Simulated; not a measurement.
# TiH3 (doublet): PBE, r2SCAN, PBE0, B3LYP, r2SCANh, wB97M-V, B2PLYP over vertical spin and charge gaps, def2-TZVPP

Aim: run TiH3 (doublet) with these functionals over vertical spin and charge gaps, and hold them against the top wave-function level at the same points.

Program: an electronic-structure code, Gaussian basis. Level of theory: def2-TZVPP, all electrons in the functionals, frozen cores in the correlation of double hybrids and RPA. These are calculated values, not measurements.

The runs, in order: PBE, r2SCAN, PBE0, B3LYP, r2SCANh, wB97M-V, B2PLYP, at charge 0, doublet; charge 0, quartet; charge 1, singlet; charge 1, triplet (not every functional at every point).

11 further runs of the same task are left out: 8 for a known fault of the program, 1 that didn't finish, 2 set aside as unsound or not needed.

## Step 1: What is computed

The geometry is a PBE0/def2-TZVP stationary point (not a proven minimum).

4 atoms, charge 0, spin multiplicity 2.

Atoms are counted from 1 here; the program's logs count them from 0.

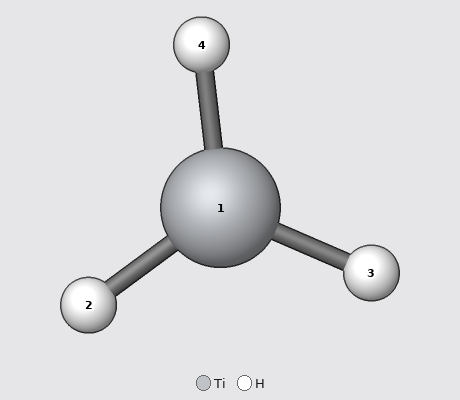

The structure; titanium light grey, hydrogen white; atoms are numbered from 1 in the order of the file.

No dispersion term is added; wB97M-V holds VV10 nonlocal correlation. B3LYP takes the VWN-RPA correlation.

The geometry shown and the zero of energy belong to the point charge 0, doublet. The yardstick, UCCSD(T), and other wave-function levels (R restricted, U unrestricted, valence and pair active spaces) come from earlier runs.

## Step 2: PBE, charge 0, doublet

File in.yaml:

```yaml
crystal:
  periodic: [false, false, false]
  atoms:
    - {symbol: Ti, position_ang: [0.000000, 0.000000, 0.000000]}
    - {symbol: H, position_ang: [1.731170, 0.013694, 0.006467]}
    - {symbol: H, position_ang: [-0.877440, 1.492400, -0.004533]}
    - {symbol: H, position_ang: [-0.853730, -1.506094, -0.001933]}
basis:
  gaussian: {orbitals: def2-TZVPP}
magnetization: {spin_polarized: true, initial_magnetization: 1}
hamiltonian: {xc: {name: PBE}}
output: {orbitals: {seedname: orbitals}}
```

Run with:

```
> dft run in.yaml --threads 2 --pin off --events-out ev --progress --plain --max-ram 16896MiB --backend cuda --devices 0, --max-vram 18GiB
```

The program printed, shortened:

```text
Functional definition: PBE
  name "PBE"
  cite "Perdew, Burke & Ernzerhof, Phys. Rev. Lett. 77, 3865 (1996) doi:10.1103/PhysRevLett.77.3865"
  parent pbe
[...]
609 factors; their error is unknown
[...]
mean field -23154.53196382 eV, -850.9133549649 hartree, gradient 6.4e-6 eV, S^2 0.758891; 8 other end points of the search recorded, 0 dependent functions left out
reference -23154.53201548 eV, -850.9133568636 hartree; 13, 12 occupied and 93, 94 virtual orbitals, 609 factors
Total energy: -23154.53201548 eV, -850.9133568636 hartree
```

It took 2.6 s on 1 × H100 (card shared with other runs) with 2 threads of AMD EPYC 7R13, shared host; peak host memory 0.81 GiB.

From the report: ⟨S²⟩ of the determinant 0.759 (pure doublet: 0.75).

## Step 3: PBE, charge 0, quartet

in.yaml: that of step 2 with these lines changed.

```diff
@@ -9,3 +9,3 @@
   gaussian: {orbitals: def2-TZVPP}
-magnetization: {spin_polarized: true, initial_magnetization: 1}
+magnetization: {spin_polarized: true, initial_magnetization: 3}
 hamiltonian: {xc: {name: PBE}}
```

The command is unchanged.

The program printed, shortened:

```text
Functional definition: PBE
  name "PBE"
  cite "Perdew, Burke & Ernzerhof, Phys. Rev. Lett. 77, 3865 (1996) doi:10.1103/PhysRevLett.77.3865"
  parent pbe
[...]
609 factors; their error is unknown
[...]
mean field -23151.81906667 eV, -850.8136578334 hartree, gradient 6.6e-6 eV, S^2 3.753408; 24 other end points of the search recorded, 0 dependent functions left out
reference -23151.81911476 eV, -850.8136596007 hartree; 14, 11 occupied and 92, 95 virtual orbitals, 609 factors
Total energy: -23151.81911476 eV, -850.8136596007 hartree
```

Run time: 13 s. Hardware: 1 × H100 (card shared with other runs) with 2 threads of AMD EPYC 7R13, shared host; peak host memory 0.81 GiB.

From the report: ⟨S²⟩ of the determinant 3.753 (pure quartet: 3.75).

From charge 0, doublet: +261.8 kJ/mol.

## Step 4: PBE, charge 1, singlet

in.yaml: that of step 3 with these lines changed.

```diff
@@ -9,3 +9,4 @@
   gaussian: {orbitals: def2-TZVPP}
-magnetization: {spin_polarized: true, initial_magnetization: 3}
+total_charge: 1
+magnetization: {spin_polarized: true, initial_magnetization: 0}
 hamiltonian: {xc: {name: PBE}}
```

Run with:

```
> dft run in.yaml --threads 1 --pin off --events-out ev --progress --plain --max-ram 2816MiB --backend cpu
```

The program printed, shortened:

```text
Functional definition: PBE
  name "PBE"
  cite "Perdew, Burke & Ernzerhof, Phys. Rev. Lett. 77, 3865 (1996) doi:10.1103/PhysRevLett.77.3865"
  parent pbe
[...]
609 factors; their error is unknown
[...]
mean field -23146.12607514 eV, -850.6044442537 hartree, gradient 4.9e-6 eV, S^2 0.000000; 13 other end points of the search recorded, 0 dependent functions left out
reference -23146.12610980 eV, -850.6044455273 hartree; 12, 12 occupied and 94, 94 virtual orbitals, 609 factors
Total energy: -23146.12610980 eV, -850.6044455273 hartree
```

It took 16 s on 1 thread of AMD EPYC 7R13, shared host; peak memory 0.26 GiB.

From the report: ⟨S²⟩ of the determinant 0.000 (pure singlet: 0.00).

From charge 0, doublet: +811.0 kJ/mol.

## Step 5: PBE, charge 1, triplet

in.yaml: that of step 4 with these lines changed.

```diff
@@ -10,3 +10,3 @@
 total_charge: 1
-magnetization: {spin_polarized: true, initial_magnetization: 0}
+magnetization: {spin_polarized: true, initial_magnetization: 2}
 hamiltonian: {xc: {name: PBE}}
```

Run with:

```
> dft run in.yaml --threads 2 --pin off --events-out ev --progress --plain --max-ram 16896MiB --backend cuda --devices 0, --max-vram 18GiB
```

The program printed, shortened:

```text
Functional definition: PBE
  name "PBE"
  cite "Perdew, Burke & Ernzerhof, Phys. Rev. Lett. 77, 3865 (1996) doi:10.1103/PhysRevLett.77.3865"
  parent pbe
[...]
609 factors; their error is unknown
[...]
mean field -23144.49467950 eV, -850.5444915696 hartree, gradient 2.6e-6 eV, S^2 2.007503; 19 other end points of the search recorded, 0 dependent functions left out
reference -23144.49471792 eV, -850.5444929814 hartree; 13, 11 occupied and 93, 95 virtual orbitals, 609 factors
Total energy: -23144.49471792 eV, -850.5444929814 hartree
```

Wall time 8 s (1 × H100 (card shared with other runs) with 2 threads of AMD EPYC 7R13, shared host); peak host memory 0.81 GiB.

From the report: ⟨S²⟩ of the determinant 2.008 (pure triplet: 2.00).

From charge 0, doublet: +968.5 kJ/mol.

## Step 6: r2SCAN, charge 0, doublet

in.yaml: that of step 5 with these lines changed.

```diff
@@ -9,5 +9,4 @@
   gaussian: {orbitals: def2-TZVPP}
-total_charge: 1
-magnetization: {spin_polarized: true, initial_magnetization: 2}
-hamiltonian: {xc: {name: PBE}}
-output: {orbitals: {seedname: orbitals}}
+magnetization: {spin_polarized: true, initial_magnetization: 1}
+hamiltonian: {xc: {name: r2SCAN}}
+output: {forces: true}
```

Same command.

The program printed:

```text
Functional definition: r2SCAN
  name "r2SCAN"
  cite "Furness, Kaplan, Ning, Perdew & Sun, J. Phys. Chem. Lett. 11, 8208 (2020) doi:10.1021/acs.jpclett.0c02405"
  cite "Furness, Kaplan, Ning, Perdew & Sun, J. Phys. Chem. Lett. 11, 9248 (2020) doi:10.1021/acs.jpclett.0c03077"
  parent r2scan
  parameter k0 = 0.174
  parameter k1 = 0.065
  parameter a1 = 4.9479
  exchange = r2scan_x(k0 = k0, k1 = k1, a1 = a1)
  correlation = r2scan_c
609 factors; their error is unknown
mean field evaluation 1: about -23157.8542 eV, gradient 2.0e1 eV
mean field evaluation 2: about -23153.3629 eV, gradient 3.7e1 eV
mean field evaluation 4: about -23159.7493 eV, gradient 1.3e0 eV
mean field evaluation 8: about -23159.7600 eV, gradient 7.1e-2 eV
mean field evaluation 16: about -23159.7529 eV, gradient 4.7e-5 eV
mean field evaluation 32: about -23159.9145 eV, gradient 2.1e-5 eV
mean field evaluation 64: about -23159.7528 eV, gradient 2.9e-6 eV
mean field -23159.91447631 eV, -851.1111586506 hartree, gradient 8.4e-8 eV, S^2 0.770795; 7 other end points of the search recorded, 0 dependent functions left out
the calculation of the forces begins
reference -23159.91449534 eV, -851.1111593499 hartree; 13, 12 occupied and 93, 94 virtual orbitals, 609 factors
Total energy: -23159.91449534 eV, -851.1111593499 hartree
Atom 0 at     0.000000     0.000000     0.000000 Å, force    -0.000185    -0.000001    -0.000001 eV/Å
Atom 1 at     1.731170     0.013694     0.006467 Å, force     0.011020     0.000087     0.000041 eV/Å
Atom 2 at    -0.877440     1.492400    -0.004533 Å, force    -0.005493     0.009509    -0.000029 eV/Å
Atom 3 at    -0.853730    -1.506094    -0.001933 Å, force    -0.005342    -0.009595    -0.000012 eV/Å
Dipole moment:    -0.000039    -0.000000    -0.000000 e Å
```

It took 6.5 s on 1 × H100 (card shared with other runs) with 2 threads of AMD EPYC 7R13, shared host; peak host memory 0.84 GiB.

From the report: ⟨S²⟩ of the determinant 0.771 (pure doublet: 0.75).

## Step 7: r2SCAN, charge 0, quartet

in.yaml: that of step 6 with these lines changed.

```diff
@@ -9,3 +9,3 @@
   gaussian: {orbitals: def2-TZVPP}
-magnetization: {spin_polarized: true, initial_magnetization: 1}
+magnetization: {spin_polarized: true, initial_magnetization: 3}
 hamiltonian: {xc: {name: r2SCAN}}
```

Same command.

The program printed:

```text
Functional definition: r2SCAN
  name "r2SCAN"
  cite "Furness, Kaplan, Ning, Perdew & Sun, J. Phys. Chem. Lett. 11, 8208 (2020) doi:10.1021/acs.jpclett.0c02405"
  cite "Furness, Kaplan, Ning, Perdew & Sun, J. Phys. Chem. Lett. 11, 9248 (2020) doi:10.1021/acs.jpclett.0c03077"
  parent r2scan
  parameter k0 = 0.174
  parameter k1 = 0.065
  parameter a1 = 4.9479
  exchange = r2scan_x(k0 = k0, k1 = k1, a1 = a1)
  correlation = r2scan_c
609 factors; their error is unknown
mean field evaluation 1: about -23151.6539 eV, gradient 3.7e1 eV
mean field evaluation 2: about -23121.5823 eV, gradient 7.5e1 eV
mean field evaluation 4: about -23154.3496 eV, gradient 1.8e1 eV
mean field evaluation 8: about -23156.2482 eV, gradient 9.2e0 eV
mean field evaluation 16: about -23157.1865 eV, gradient 3.9e-3 eV
mean field evaluation 32: about -23155.2896 eV, gradient 1.3e1 eV
mean field evaluation 64: about -23156.2160 eV, gradient 5.5e-2 eV
mean field evaluation 96: about -23157.1866 eV, gradient 8.6e-4 eV
mean field evaluation 128: about -23157.1161 eV, gradient 5.1e-1 eV
mean field -23157.18654383 eV, -851.0109089811 hartree, gradient 3.7e-6 eV, S^2 3.758529; 6 other end points of the search recorded, 0 dependent functions left out
the calculation of the forces begins
reference -23157.18656295 eV, -851.0109096836 hartree; 14, 11 occupied and 92, 95 virtual orbitals, 609 factors
Total energy: -23157.18656295 eV, -851.0109096836 hartree
Atom 0 at     0.000000     0.000000     0.000000 Å, force     0.105810     0.000837     0.000395 eV/Å
Atom 1 at     1.731170     0.013694     0.006467 Å, force     1.346453     0.010651     0.005030 eV/Å
Atom 2 at    -0.877440     1.492400    -0.004533 Å, force    -0.731839     0.716066    -0.003338 eV/Å
Atom 3 at    -0.853730    -1.506094    -0.001933 Å, force    -0.720424    -0.727553    -0.002087 eV/Å
Dipole moment:     0.225299     0.001782     0.000842 e Å
```

Run time: 17 s. Hardware: 1 × H100 (card shared with other runs) with 2 threads of AMD EPYC 7R13, shared host; peak host memory 0.84 GiB.

From the report: ⟨S²⟩ of the determinant 3.759 (pure quartet: 3.75).

From charge 0, doublet: +263.2 kJ/mol.

## Step 8: r2SCAN, charge 1, singlet

in.yaml: that of step 7 with these lines changed.

```diff
@@ -9,4 +9,4 @@
   gaussian: {orbitals: def2-TZVPP}
-magnetization: {spin_polarized: true, initial_magnetization: 3}
+total_charge: 1
+magnetization: {spin_polarized: true, initial_magnetization: 0}
 hamiltonian: {xc: {name: r2SCAN}}
-output: {forces: true}
```

Run with:

```
> dft run in.yaml --threads 1 --pin off --events-out ev --progress --plain --max-ram 2816MiB --backend cpu
```

The program printed, shortened:

```text
Functional definition: r2SCAN
  name "r2SCAN"
  cite "Furness, Kaplan, Ning, Perdew & Sun, J. Phys. Chem. Lett. 11, 8208 (2020) doi:10.1021/acs.jpclett.0c02405"
  cite "Furness, Kaplan, Ning, Perdew & Sun, J. Phys. Chem. Lett. 11, 9248 (2020) doi:10.1021/acs.jpclett.0c03077"
  parent r2scan
[...]
609 factors; their error is unknown
[...]
mean field -23151.30835940 eV, -850.7948896875 hartree, gradient 6.2e-6 eV, S^2 0.000000; 3 other end points of the search recorded, 0 dependent functions left out
reference -23151.30837011 eV, -850.7948900810 hartree; 12, 12 occupied and 94, 94 virtual orbitals, 609 factors
Total energy: -23151.30837011 eV, -850.7948900810 hartree
```

Wall time 6 s (1 thread of AMD EPYC 7R13, shared host); peak memory 0.26 GiB.

From the report: ⟨S²⟩ of the determinant 0.000 (pure singlet: 0.00).

From charge 0, doublet: +830.4 kJ/mol.

## Step 9: r2SCAN, charge 1, triplet

in.yaml: that of step 8 with these lines changed.

```diff
@@ -10,3 +10,4 @@
 total_charge: 1
-magnetization: {spin_polarized: true, initial_magnetization: 0}
+magnetization: {spin_polarized: true, initial_magnetization: 2}
 hamiltonian: {xc: {name: r2SCAN}}
+output: {forces: true}
```

Run with:

```
> dft run in.yaml --threads 2 --pin off --events-out ev --progress --plain --max-ram 16896MiB --backend cuda --devices 0, --max-vram 18GiB
```

The program printed:

```text
Functional definition: r2SCAN
  name "r2SCAN"
  cite "Furness, Kaplan, Ning, Perdew & Sun, J. Phys. Chem. Lett. 11, 8208 (2020) doi:10.1021/acs.jpclett.0c02405"
  cite "Furness, Kaplan, Ning, Perdew & Sun, J. Phys. Chem. Lett. 11, 9248 (2020) doi:10.1021/acs.jpclett.0c03077"
  parent r2scan
  parameter k0 = 0.174
  parameter k1 = 0.065
  parameter a1 = 4.9479
  exchange = r2scan_x(k0 = k0, k1 = k1, a1 = a1)
  correlation = r2scan_c
609 factors; their error is unknown
mean field evaluation 1: about -23136.7869 eV, gradient 5.9e1 eV
mean field evaluation 2: about -23108.6252 eV, gradient 8.9e1 eV
mean field evaluation 4: about -23145.8304 eV, gradient 2.2e1 eV
mean field evaluation 8: about -23149.6786 eV, gradient 2.9e0 eV
mean field evaluation 16: about -23149.7752 eV, gradient 2.3e-1 eV
mean field evaluation 32: about -23149.7782 eV, gradient 1.0e-2 eV
mean field evaluation 64: about -23149.7783 eV, gradient 1.9e-6 eV
mean field evaluation 96: about -23149.5724 eV, gradient 1.4e-1 eV
mean field evaluation 128: about -23149.6585 eV, gradient 7.4e-4 eV
mean field evaluation 160: about -23149.7783 eV, gradient 1.3e-6 eV
mean field evaluation 192: about -23149.7779 eV, gradient 1.4e-2 eV
mean field evaluation 224: about -23149.6195 eV, gradient 4.1e-1 eV
mean field evaluation 256: about -23148.8821 eV, gradient 1.6e0 eV
mean field -23149.77828275 eV, -850.7386604077 hartree, gradient 4.4e-6 eV, S^2 2.019895; 18 other end points of the search recorded, 0 dependent functions left out
the calculation of the forces begins
reference -23149.77829454 eV, -850.7386608409 hartree; 13, 11 occupied and 93, 95 virtual orbitals, 609 factors
Total energy: -23149.77829454 eV, -850.7386608409 hartree
Atom 0 at     0.000000     0.000000     0.000000 Å, force    -1.139974    -0.009018    -0.004258 eV/Å
Atom 1 at     1.731170     0.013694     0.006467 Å, force     1.530673     0.012108     0.005718 eV/Å
Atom 2 at    -0.877440     1.492400    -0.004533 Å, force    -0.192357    -0.380044    -0.000402 eV/Å
Atom 3 at    -0.853730    -1.506094    -0.001933 Å, force    -0.198343     0.376953    -0.001058 eV/Å
Dipole moment:     0.367265     0.002905     0.001372 e Å
```

It took 15 s on 1 × H100 (card shared with other runs) with 2 threads of AMD EPYC 7R13, shared host; peak host memory 0.84 GiB.

From the report: ⟨S²⟩ of the determinant 2.020 (pure triplet: 2.00).

From charge 0, doublet: +978.0 kJ/mol.

## Step 10: PBE0, charge 0, doublet

in.yaml: that of step 9 with these lines changed.

```diff
@@ -9,5 +9,4 @@
   gaussian: {orbitals: def2-TZVPP}
-total_charge: 1
-magnetization: {spin_polarized: true, initial_magnetization: 2}
-hamiltonian: {xc: {name: r2SCAN}}
-output: {forces: true}
+magnetization: {spin_polarized: true, initial_magnetization: 1}
+hamiltonian: {xc: {name: PBE0}}
+output: {forces: true, orbitals: {seedname: orbitals}}
```

The command is unchanged.

The program printed, shortened:

```text
Functional definition: PBE0
  name "PBE0"
  cite "Adamo & Barone, J. Chem. Phys. 110, 6158 (1999) doi:10.1063/1.478522"
  cite "Perdew, Burke & Ernzerhof, Phys. Rev. Lett. 77, 3865 (1996) doi:10.1103/PhysRevLett.77.3865"
  parent pbe
[...]
689 factors; their error is unknown
[...]
mean field -23155.17191329 eV, -850.9368726741 hartree, gradient 3.1e-8 eV, S^2 0.764153; 3 other end points of the search recorded, 0 dependent functions left out
[...]
Total energy: -23155.17195013 eV, -850.9368740281 hartree
Atom 0 at     0.000000     0.000000     0.000000 Å, force     0.000016     0.000000     0.000000 eV/Å
Atom 1 at     1.731170     0.013694     0.006467 Å, force     0.014396     0.000114     0.000054 eV/Å
Atom 2 at    -0.877440     1.492400    -0.004533 Å, force    -0.007305     0.012405    -0.000038 eV/Å
Atom 3 at    -0.853730    -1.506094    -0.001933 Å, force    -0.007108    -0.012519    -0.000016 eV/Å
Dipole moment:    -0.000000    -0.000000    -0.000000 e Å
```

It took 6 s on 1 × H100 (card shared with other runs) with 2 threads of AMD EPYC 7R13, shared host; peak host memory 0.82 GiB.

From the report: ⟨S²⟩ of the determinant 0.764 (pure doublet: 0.75).

## Step 11: PBE0, charge 0, quartet

in.yaml: that of step 10 with these lines changed.

```diff
@@ -9,3 +9,3 @@
   gaussian: {orbitals: def2-TZVPP}
-magnetization: {spin_polarized: true, initial_magnetization: 1}
+magnetization: {spin_polarized: true, initial_magnetization: 3}
 hamiltonian: {xc: {name: PBE0}}
```

Launched as before.

The program printed, shortened:

```text
Functional definition: PBE0
  name "PBE0"
  cite "Adamo & Barone, J. Chem. Phys. 110, 6158 (1999) doi:10.1063/1.478522"
  cite "Perdew, Burke & Ernzerhof, Phys. Rev. Lett. 77, 3865 (1996) doi:10.1103/PhysRevLett.77.3865"
  parent pbe
[...]
689 factors; their error is unknown
[...]
mean field -23152.39457484 eV, -850.8348073686 hartree, gradient 1.2e-6 eV, S^2 3.756891; 6 other end points of the search recorded, 0 dependent functions left out
[...]
Total energy: -23152.39460979 eV, -850.8348086531 hartree
Atom 0 at     0.000000     0.000000     0.000000 Å, force    -0.100286    -0.000793    -0.000375 eV/Å
Atom 1 at     1.731170     0.013694     0.006467 Å, force     1.465821     0.011595     0.005475 eV/Å
Atom 2 at    -0.877440     1.492400    -0.004533 Å, force    -0.688669     0.740899    -0.003198 eV/Å
Atom 3 at    -0.853730    -1.506094    -0.001933 Å, force    -0.676867    -0.751701    -0.001903 eV/Å
Dipole moment:     0.297616     0.002354     0.001112 e Å
```

Wall time 4 s (1 × H100 (card shared with other runs) with 2 threads of AMD EPYC 7R13, shared host); peak host memory 0.83 GiB.

From the report: ⟨S²⟩ of the determinant 3.757 (pure quartet: 3.75).

From charge 0, doublet: +268.0 kJ/mol.

## Step 12: PBE0, charge 1, singlet

in.yaml: that of step 11 with these lines changed.

```diff
@@ -9,4 +9,5 @@
   gaussian: {orbitals: def2-TZVPP}
-magnetization: {spin_polarized: true, initial_magnetization: 3}
+total_charge: 1
+magnetization: {spin_polarized: true, initial_magnetization: 0}
 hamiltonian: {xc: {name: PBE0}}
-output: {forces: true, orbitals: {seedname: orbitals}}
+output: {orbitals: {seedname: orbitals}}
```

Run with:

```
> dft run in.yaml --threads 1 --pin off --events-out ev --progress --plain --max-ram 2816MiB --backend cpu
```

The program printed, shortened:

```text
Functional definition: PBE0
  name "PBE0"
  cite "Adamo & Barone, J. Chem. Phys. 110, 6158 (1999) doi:10.1063/1.478522"
  cite "Perdew, Burke & Ernzerhof, Phys. Rev. Lett. 77, 3865 (1996) doi:10.1103/PhysRevLett.77.3865"
  parent pbe
[...]
689 factors; their error is unknown
[...]
mean field -23146.42057657 eV, -850.6152669816 hartree, gradient 1.4e-6 eV, S^2 0.000000; 3 other end points of the search recorded, 0 dependent functions left out
reference -23146.42060354 eV, -850.6152679728 hartree; 12, 12 occupied and 94, 94 virtual orbitals, 689 factors
Total energy: -23146.42060354 eV, -850.6152679728 hartree
```

It took 4.2 s on 1 thread of AMD EPYC 7R13, shared host.

From the report: ⟨S²⟩ of the determinant 0.000 (pure singlet: 0.00).

From charge 0, doublet: +844.4 kJ/mol.

The fields below are evaluated on a grid from the run's orbitals.

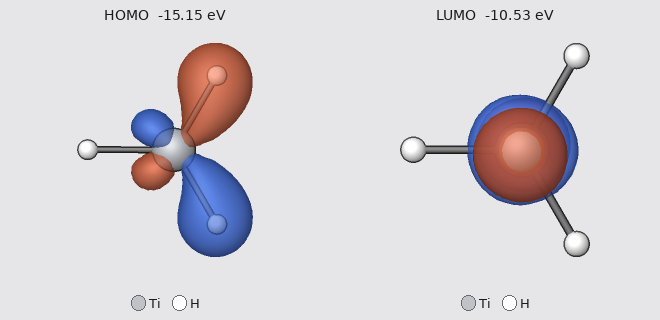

PBE0/def2-TZVPP orbitals (alpha spin) near the gap, drawn at the value that encloses 70 % of each; the two colours are the two signs.

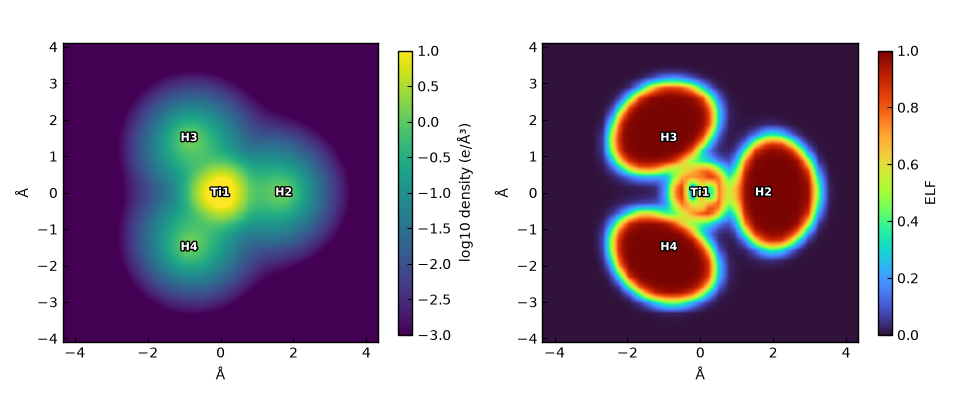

Density (left) and ELF (right) in a plane through or near 4 of the atoms.

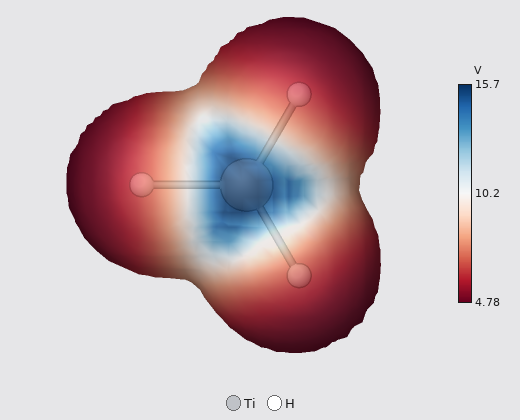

Electrostatic potential on the surface of density 0.002 e/bohr³; red is low, blue high. It runs from 4.78 to 15.67 V.

## Step 13: PBE0, charge 1, triplet

in.yaml: that of step 12 with these lines changed.

```diff
@@ -10,4 +10,4 @@
 total_charge: 1
-magnetization: {spin_polarized: true, initial_magnetization: 0}
+magnetization: {spin_polarized: true, initial_magnetization: 2}
 hamiltonian: {xc: {name: PBE0}}
-output: {orbitals: {seedname: orbitals}}
+output: {forces: true, orbitals: {seedname: orbitals}}
```

Run with:

```
> dft run in.yaml --threads 2 --pin off --events-out ev --progress --plain --max-ram 16896MiB --backend cuda --devices 0, --max-vram 18GiB
```

The program printed, shortened:

```text
Functional definition: PBE0
  name "PBE0"
  cite "Adamo & Barone, J. Chem. Phys. 110, 6158 (1999) doi:10.1063/1.478522"
  cite "Perdew, Burke & Ernzerhof, Phys. Rev. Lett. 77, 3865 (1996) doi:10.1103/PhysRevLett.77.3865"
  parent pbe
[...]
689 factors; their error is unknown
[...]
mean field -23145.00049934 eV, -850.5630801061 hartree, gradient 1.9e-9 eV, S^2 2.018151; 7 other end points of the search recorded, 0 dependent functions left out
[...]
WARN: the results are in doubt because the forces break the atoms' symmetry
[...]
Total energy: -23145.00052542 eV, -850.5630810645 hartree
Atom 0 at     0.000000     0.000000     0.000000 Å, force     0.795758    -1.354217     0.004112 eV/Å
Atom 1 at     1.731170     0.013694     0.006467 Å, force    -0.369662    -0.307759    -0.001126 eV/Å
Atom 2 at    -0.877440     1.492400    -0.004533 Å, force    -0.874973     1.487180    -0.004520 eV/Å
Atom 3 at    -0.853730    -1.506094    -0.001933 Å, force     0.448877     0.174796     0.001533 eV/Å
Dipole moment:    -0.224665     0.382467    -0.001161 e Å
In doubt: the forces break the atoms' symmetry
```

It took 4.6 s on 1 × H100 (card shared with other runs) with 2 threads of AMD EPYC 7R13, shared host; peak host memory 0.83 GiB.

From the report: ⟨S²⟩ of the determinant 2.018 (pure triplet: 2.00). Mind the lines of doubt at the end of the log.

From charge 0, doublet: +981.4 kJ/mol.

(Part 1 of 3 ends here.)
